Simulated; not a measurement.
Run report: CH₂O, single-point calculation

The run: single-point calculation of CH₂O. Method and program: RKS revPBE-D4/def2-TZVPPD.

The geometry comes from this level: PBE0-D4/def2-TZVP.

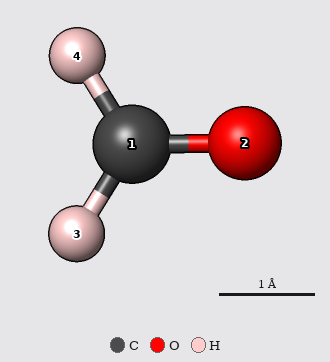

Figure 1. The structure (ball-and-stick view, seen on its broad side; atoms are numbered from 1 in the order of the input). Bond lengths as drawn: C–H 1.11 Å and C–O 1.20 Å.

**The input**
```yaml
crystal:
  periodic: [false, false, false]
  atoms:
    - {symbol: C, position_ang: [0.011610, 0.033712, -1.679075]}
    - {symbol: O, position_ang: [-0.771787, 0.597725, -0.973518]}
    - {symbol: H, position_ang: [-0.012785, 0.137830, -2.782505]}
    - {symbol: H, position_ang: [0.803437, -0.622652, -1.266124]}
basis:
  gaussian: {orbitals: "def2-TZVPPD.json"}
hamiltonian: {xc: {name: revPBE}, dispersion: d4}
```

Run on 4 threads of Arm Neoverse V1, 23 GiB of memory available, shared host.

Launched with:
```bash
dft run in.yaml --threads 4 --pin off --events-out ev --progress --plain --max-ram 9574MiB
```

**Log**
```
Functional definition: revPBE
  name "revPBE"
  cite "Zhang & Yang, Phys. Rev. Lett. 80, 890 (1998) doi:10.1103/PhysRevLett.80.890"
  cite "Perdew, Burke & Ernzerhof, Phys. Rev. Lett. 77, 3865 (1996) doi:10.1103/PhysRevLett.77.3865"
  parameter kappa = 1.245
  parameter beta = 0.06672455060314922
  exchange = pbe_x(kappa = kappa, mu = beta*pi^2/3)
  correlation = pbe_c(beta = beta)
476 factors; their error is unknown
mean field evaluation 1: about -3112.4022 eV, gradient 4.5e1 eV
mean field evaluation 2: about -3097.8854 eV, gradient 9.6e1 eV
mean field evaluation 4: about -3116.2427 eV, gradient 4.7e0 eV
mean field evaluation 8: about -3116.2896 eV, gradient 1.9e-2 eV
mean field evaluation 16: about -3116.2756 eV, gradient 1.3e-5 eV
mean field -3116.27555916 eV, -114.5210145118 hartree, gradient 1.3e-5 eV, S^2 0.000000; 0 other end points of the search recorded, 0 dependent functions left out
reference -3116.27560788 eV, -114.5210163020 hartree; 8, 8 occupied and 103, 103 virtual orbitals, 476 factors
Total energy: -3116.37905260 eV, -114.5248178256 hartree
```

**Key numbers**

- outcome: converged
- total energy: −3116.3791 eV
- mean-field energy: −3116.2756 eV
- dispersion energy: −0.1034 eV
- SCF solution under orbital rotations: stable
- peak memory: 0.47 GiB

Timing: the revPBE-D4/def2-TZVPPD run behind this (4 atoms in its input) needed 0.35 s on 4 threads of Arm Neoverse V1. The machine was shared, so the time is rough. The program was a development build.
